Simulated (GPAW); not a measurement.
**Optical spectrum of CsPbBr3, level by level**

How far do the settings move the optical read-outs of CsPbBr3?

Method: DFT, LDA, plane-wave PAW (GPAW data sets), scalar-relativistic, RPA, optical limit, in GPAW 26.7.0.

## (1) The structure

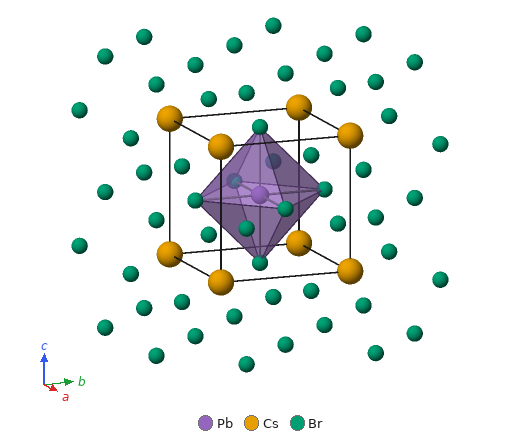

Start, viewed slightly off an axis; lead purple, caesium orange, bromine teal. Some periodic images of atoms are drawn too.

Structure file:

```
Pb Cs Br
1.0
     5.87000    0.00000    0.00000
     0.00000    5.87000    0.00000
     0.00000    0.00000    5.87000
Pb Cs Br
1 1 3
Direct
  0.50000 0.50000 0.50000
  0.00000 0.00000 0.00000
  0.50000 0.50000 0.00000
  0.50000 0.00000 0.50000
  0.00000 0.50000 0.50000
```

## (2) Dielectric function, RPA

Local fields let the induced charge screen the field inside the cell, which as a rule lowers ε, most along directions where the density is uneven.

Contents of df.py:

```python
from gpaw.response.df import DielectricFunction

df = DielectricFunction('full.gpw', frequencies={'type': 'nonlinear', 'domega0': 0.03, 'omega2': 8},
                        ecut=50,
                        eta=0.2,
                        nbands=86,
                        txt='df.txt')
for direction in ['x']:
    df.get_dielectric_function(xc='RPA', direction=direction, filename=f'df_{direction}.csv')
```

Launch:

```sh
OMP_NUM_THREADS=1 python df.py
```

Numbers of over 12 decimals in the logs are rounded to 6 here.

The log of the run:

```text
Using integrator: PointIntegrator
NonLinearFrequencyDescriptor(from 0.000 to 47.253 eV, 458 points)
Nonperiodic BCs:  [False False False]
Using integrator: PointIntegrator
NonLinearFrequencyDescriptor(from 0.000 to 47.253 eV, 458 points)
Nonperiodic BCs:  [False False False]

Calculating chi0 body with:
    Ground state adapter containing:
    Number of spins: 1
    Number of kpoints: 216
    Number of irreducible kpoints: 20
    Number of completely occupied states: 22
    Number of partially occupied states: 22

    Linear response parametrization:
    q_c: [0.0, 0.0, 0.0]
[...]
Calculating chi0 optical extensions with:
    Ground state adapter containing:
    Number of spins: 1
    Number of kpoints: 216
    Number of irreducible kpoints: 20
    Number of completely occupied states: 22
    Number of partially occupied states: 22

    Linear response parametrization:
    Number of frequency points: 458
    Planewave cutoff: 50.0
    Number of bands: 86
    Number of planewaves: 171
    Broadening (eta): 0.2
Integrating chi0 head and wings.

Symmetries of q_c:
    Direct symmetries (Uq -> q): 48
    Indirect symmetries (TUq -> q): 0
In total 48 allowed symmetries.

20 groups of equivalent kpoints. 90.740741% reduction.

Integral kind: spectral function wings
```

It took 31 s on 1 thread of Intel Xeon 6975P-C (Granite Rapids), shared host; peak memory 0.92 GiB.

Numbers from this step:

| Quantity | Value |
| --- | --- |
| electronic dielectric constant ε∞, mean over x, y and z (by symmetry where fewer were run) | 5.341 |
| main peak of Im epsilon, first axis | 3.000 eV |

The Im ε, E ∥ x has structure finer than the step of the table below, so its rows give means over 2 eV, whole bins alone (the curve runs from 0 to 22.6 eV). Peaks (eV: height): 2.5: 4.40, 3.0: 5.03, 3.6: 4.54, 7.2: 2.58, 10.0: 2.01.

Values under the direct gap are tails of Lorentzian lines. Im ε, E ∥ x against photon energy; means over each step:

| photon energy (eV) | Im ε, E ∥ x |
| --- | --- |
| 2 | 2.49 |
| 4 | 3.74 |
| 6 | 2.21 |
| 8 | 1.85 |
| 10 | 1.61 |
| 12 | 1.17 |
| 14 | 1.17 |
| 16 | 0.898 |
| 18 | 0.624 |
| 20 | 0.556 |

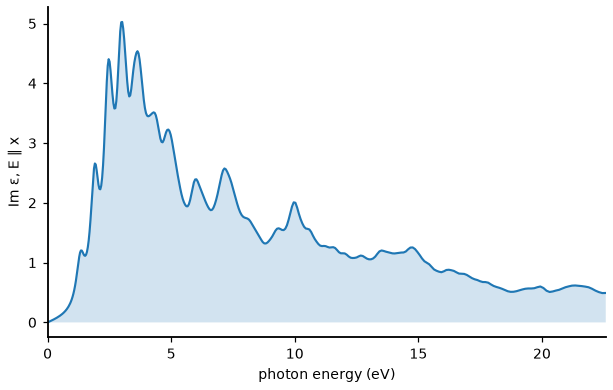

Im ε, E ∥ x, plotted against photon energy.

## (3) Another setting tried

In this try the input is made faulty on purpose, to show what that does.

df.py: that of step 2 with these lines changed.

```diff
@@ -4,3 +4,3 @@
                         ecut=50,
-                        eta=0.2,
+                        eta=0.005,
                         nbands=86,
```

Launch:

```sh
OMP_NUM_THREADS=1 python df.py
```

The log of the run:

```text
Using integrator: PointIntegrator
NonLinearFrequencyDescriptor(from 0.000 to 47.253 eV, 458 points)
Nonperiodic BCs:  [False False False]
Using integrator: PointIntegrator
NonLinearFrequencyDescriptor(from 0.000 to 47.253 eV, 458 points)
Nonperiodic BCs:  [False False False]

Calculating chi0 body with:
    Ground state adapter containing:
    Number of spins: 1
    Number of kpoints: 216
    Number of irreducible kpoints: 20
    Number of completely occupied states: 22
    Number of partially occupied states: 22

    Linear response parametrization:
    q_c: [0.0, 0.0, 0.0]
    Number of frequency points: 458
    Planewave cutoff: 50.0
    Number of bands: 86
    Number of planewaves: 171
    Broadening (eta): 0.005

Integrating chi0 body.

Symmetries of q_c:
    Direct symmetries (Uq -> q): 48
    Indirect symmetries (TUq -> q): 0
In total 48 allowed symmetries.

20 groups of equivalent kpoints. 90.740741% reduction.

Integral kind: spectral function

Calculating chi0 optical extensions with:
    Ground state adapter containing:
    Number of spins: 1
    Number of kpoints: 216
    Number of irreducible kpoints: 20
    Number of completely occupied states: 22
    Number of partially occupied states: 22

    Linear response parametrization:
    Number of frequency points: 458
    Planewave cutoff: 50.0
    Number of bands: 86
    Number of planewaves: 171
    Broadening (eta): 0.005
Integrating chi0 head and wings.

Symmetries of q_c:
    Direct symmetries (Uq -> q): 48
    Indirect symmetries (TUq -> q): 0
In total 48 allowed symmetries.

20 groups of equivalent kpoints. 90.740741% reduction.

Integral kind: spectral function wings
```

Run time: 40 s. Hardware: 1 thread; peak memory 0.92 GiB.

The run finished. A setting was moved off its sound value on purpose, so it serves as a test and not as the result.

The fault put into the input: a broadening far under the mesh's level spacing.

The base run's input doesn't have this fault.

ε∞ goes from 5.34 to 5.36, at 1.3 times the base run's time. The lines are 0.005 eV wide here and 0.2 eV there, which moves peaks by itself.

The Im ε has structure finer than the step of the table below, so its rows give means over 2 eV, whole bins alone (the curve runs from 0 to 22.6 eV). Peaks (eV: height): sound run 2.5: 4.40, 3.0: 5.03, 3.6: 4.54, 7.2: 2.58, 10.0: 2.01; this run 1.9: 19.1, 2.5: 21.1, 2.6: 6.21, 2.9: 19.1, 3.1: 11.2, 3.5: 14.0, 3.6: 11.9.

The runs together. Table of Im ε by photon energy; means over each step:

| photon energy (eV) | sound run | this run |
| --- | --- | --- |
| 2 | 2.49 | 2.76 |
| 4 | 3.74 | 3.93 |
| 6 | 2.21 | 2.09 |
| 8 | 1.85 | 1.91 |
| 10 | 1.61 | 1.65 |
| 12 | 1.17 | 1.13 |
| 14 | 1.17 | 1.21 |
| 16 | 0.898 | 0.899 |
| 18 | 0.624 | 0.599 |
| 20 | 0.556 | 0.551 |

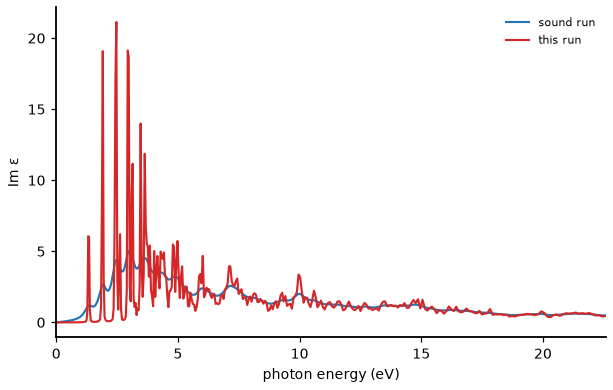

Im ε against photon energy.

## (4) Tetrahedron sum

Another way to do the sum over the zone.

df.py: that of step 3 with these lines changed.

```diff
@@ -4,4 +4,5 @@
                         ecut=50,
-                        eta=0.005,
+                        eta=0.2,
                         nbands=86,
+                        integrationmode='tetrahedron integration',
                         txt='df.txt')
```

Launch:

```sh
OMP_NUM_THREADS=1 python df.py
```

The log of the run:

```text
Using integrator: TetrahedronIntegrator
NonLinearFrequencyDescriptor(from 0.000 to 47.253 eV, 458 points)
Nonperiodic BCs:  [False False False]
Using integrator: TetrahedronIntegrator
NonLinearFrequencyDescriptor(from 0.000 to 47.253 eV, 458 points)
Nonperiodic BCs:  [False False False]

Calculating chi0 body with:
    Ground state adapter containing:
    Number of spins: 1
    Number of kpoints: 216
    Number of irreducible kpoints: 20
    Number of completely occupied states: 22
    Number of partially occupied states: 22

    Linear response parametrization:
[...]
20 groups of equivalent kpoints. 90.740741% reduction.

Calculating chi0 optical extensions with:
    Ground state adapter containing:
    Number of spins: 1
    Number of kpoints: 216
    Number of irreducible kpoints: 20
    Number of completely occupied states: 22
    Number of partially occupied states: 22

    Linear response parametrization:
    Number of frequency points: 458
    Planewave cutoff: 50.0
    Number of bands: 86
    Number of planewaves: 171
    Broadening (eta): 0.2
Integrating chi0 head and wings.

Symmetries of q_c:
    Direct symmetries (Uq -> q): 48
    Indirect symmetries (TUq -> q): 0
In total 48 allowed symmetries.

20 groups of equivalent kpoints. 90.740741% reduction.
```

Elapsed: 52 s, on 1 thread; peak memory 0.93 GiB.

Read-outs, printed or worked out from the files:

```
electronic dielectric constant ε∞, mean over x, y and z (by symmetry where fewer were run) : 5.122
main peak of Im epsilon, first axis                                                        : 3.731 eV
```

The tetrahedron sum gives smoother curves; where it departs from the point sum, at least one of the two isn't converged on this mesh.

The Im ε has structure finer than the step of the table below, so its rows give means over 1 eV, whole bins alone (the curve runs from 0 to 22.6 eV). Peaks (eV: height): base run 2.5: 4.40, 3.0: 5.03, 3.6: 4.54, 7.2: 2.58, 10.0: 2.01; tetrahedron sum 3.7: 5.12.

The runs together. Table of Im ε by photon energy; means over each step:

| photon energy (eV) | base run | tetrahedron sum |
| --- | --- | --- |
| 1 | 0.569 | 0.195 |
| 2 | 2.45 | 1.52 |
| 3 | 4.19 | 4.24 |
| 4 | 3.79 | 4.97 |
| 5 | 2.83 | 3.56 |
| 6 | 2.14 | 2.22 |
| 7 | 2.25 | 2.34 |
| 8 | 1.79 | 1.82 |
| 9 | 1.44 | 1.44 |
| 10 | 1.75 | 1.78 |
| 11 | 1.36 | 1.38 |
| 12 | 1.15 | 1.15 |
| 13 | 1.10 | 1.13 |
| 14 | 1.17 | 1.16 |
| 15 | 1.13 | 1.11 |
| 16 | 0.871 | 0.903 |
| 17 | 0.773 | 0.779 |
| 18 | 0.623 | 0.615 |
| 19 | 0.536 | 0.567 |
| 20 | 0.558 | 0.558 |
| 21 | 0.584 | 0.570 |
| 22 | 0.559 | 0.566 |

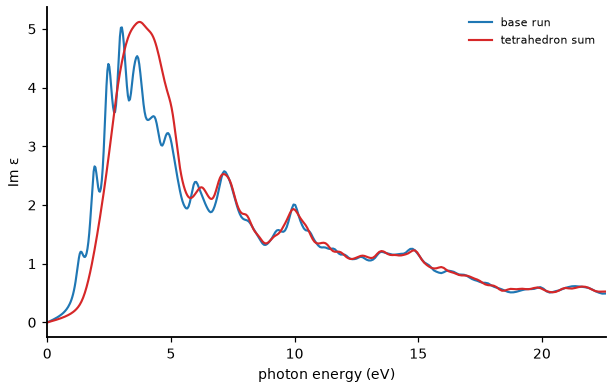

Im ε against photon energy.

ε∞ goes from 5.34 to 5.12 and the main peak, at 3.00 eV before, now lies at 3.73 eV, at 1.6 times the base run's time.

## (5) ALDA kernel

ALDA on top of RPA lets exchange and correlation respond too.

This step: DFT, LDA, plane-wave PAW (GPAW data sets), scalar-relativistic, linear-response TDDFT with the ALDA kernel, optical limit (GPAW 26.7.0).

Contents of df.py:

```python
from gpaw.response.df import DielectricFunction

df = DielectricFunction('full.gpw', frequencies={'type': 'nonlinear', 'domega0': 0.03, 'omega2': 8},
                        ecut=50,
                        eta=0.2,
                        nbands=86,
                        txt='df.txt')
for direction in ['x']:
    df.get_dielectric_function(xc='ALDA', direction=direction, filename=f'df_{direction}.csv')
```

Launch:

```sh
OMP_NUM_THREADS=1 python df.py
```

The log of the run:

```text
Using integrator: PointIntegrator
NonLinearFrequencyDescriptor(from 0.000 to 47.253 eV, 458 points)
Nonperiodic BCs:  [False False False]
Using integrator: PointIntegrator
NonLinearFrequencyDescriptor(from 0.000 to 47.253 eV, 458 points)
Nonperiodic BCs:  [False False False]

Calculating chi0 body with:
    Ground state adapter containing:
    Number of spins: 1
    Number of kpoints: 216
    Number of irreducible kpoints: 20
    Number of completely occupied states: 22
    Number of partially occupied states: 22

    Linear response parametrization:
    q_c: [0.0, 0.0, 0.0]
[...]
Calculating chi0 optical extensions with:
    Ground state adapter containing:
    Number of spins: 1
    Number of kpoints: 216
    Number of irreducible kpoints: 20
    Number of completely occupied states: 22
    Number of partially occupied states: 22

    Linear response parametrization:
    Number of frequency points: 458
    Planewave cutoff: 50.0
    Number of bands: 86
    Number of planewaves: 171
    Broadening (eta): 0.2
Integrating chi0 head and wings.

Symmetries of q_c:
    Direct symmetries (Uq -> q): 48
    Indirect symmetries (TUq -> q): 0
In total 48 allowed symmetries.

20 groups of equivalent kpoints. 90.740741% reduction.

Integral kind: spectral function wings
```

Elapsed: 61 s, on 1 thread; peak memory 2.2 GiB.

Numbers from this step:

- electronic dielectric constant ε∞, mean over x, y and z (by symmetry where fewer were run): 5.604
- main peak of Im epsilon, first axis: 2.993 eV

The Im ε has structure finer than the step of the table below, so its rows give means over 2 eV, whole bins alone (the curve runs from 0 to 22.6 eV). Peaks (eV: height): base run 2.5: 4.40, 3.0: 5.03, 3.6: 4.54, 7.2: 2.58, 10.0: 2.01; ALDA kernel 2.5: 4.69, 3.0: 5.33, 3.6: 4.81, 7.1: 2.93, 10.0: 2.22.

The runs together. Table of Im ε by photon energy; means over each step:

| photon energy (eV) | base run | ALDA kernel |
| --- | --- | --- |
| 2 | 2.49 | 2.65 |
| 4 | 3.74 | 3.94 |
| 6 | 2.21 | 2.43 |
| 8 | 1.85 | 1.95 |
| 10 | 1.61 | 1.73 |
| 12 | 1.17 | 1.32 |
| 14 | 1.17 | 1.32 |
| 16 | 0.898 | 0.925 |
| 18 | 0.624 | 0.610 |
| 20 | 0.556 | 0.594 |

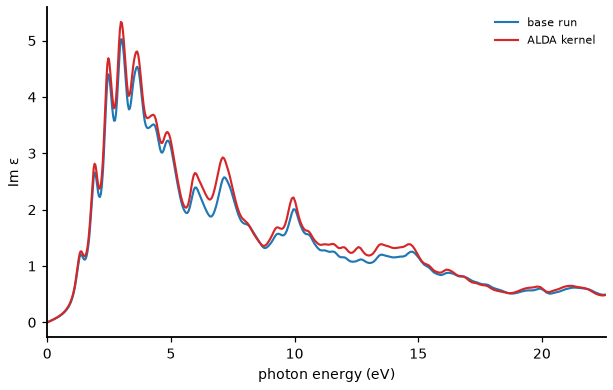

Im ε, plotted against photon energy.

ε∞ goes from 5.34 to 5.60 and the main peak goes from 3.00 to 2.99 eV, at 2.0 times the base run's time.

## (6) Runs side by side

Missteps, static runs and runs along another axis are left out of this table.

Times are for 1 thread of Intel Xeon 6975P-C (Granite Rapids), shared host. The series side by side:

| no. | run | electronic dielectric constant ε∞, mean over x, y and z (by symmetry where fewer were run) | main peak of Im epsilon, first axis (eV) | time | memory (GiB) |
| --- | --- | --- | --- | --- | --- |
| 1 | dielectric function, RPA | 5.341 | 3.000 | 31 s | 0.92 |
| 2 | tetrahedron sum | 5.122 | 3.731 | 52 s | 0.93 |
| 3 | ALDA kernel | 5.604 | 2.993 | 61 s | 2.2 |

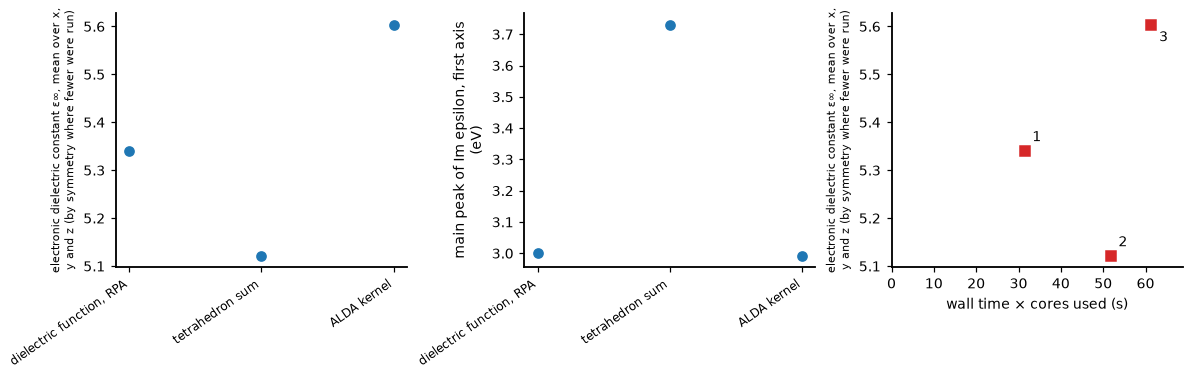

The series as plots; the last panel sets the first result against cost, with the runs numbered as in the table.

## (7) What came out

```json
{
  "electronic dielectric constant ε∞, mean over x, y and z (by symmetry where fewer were run) (RPA)": "5.34",
  "main peak of Im epsilon, first axis": "3.00 eV"
}
```

ε∞, missteps apart, moves most in “ALDA kernel” (+5 %) and “tetrahedron sum” (-4 %). Local fields change the static value along x from 6.00 to 5.34 (-11 %). Across the runs of step 6 the electronic dielectric constant ε∞, mean over x, y and z (by symmetry where fewer were run) runs from 5.12 (tetrahedron sum) to 5.60 (ALDA kernel), while the wall time spans a factor of 2.0. In the base spectrum excitons and phonon-assisted transitions are missing; LDA gaps are as a rule too small, which pulls the onset down and ε∞ up, while the missing spin-orbit coupling works the other way with such heavy atoms. Spin-orbit coupling is left out although heavy atoms are present. The sum runs over mesh points, so small or evenly spaced maxima can still be ripples of the mesh. The curves end at 23 eV, about where the summed bands run out.

[Machine, clock and banner lines and Python warnings are left out of the logs.]

[Logs are printed without paths, hosts, clocks, repeated set-up lines and the standing remarks that a program may print on its own settings, such as how far it seeks lower states.]

[Hosts, paths, dates, database ids (printed as entryN), source tags and the programs' standing remarks are cut or masked in the printed files.]
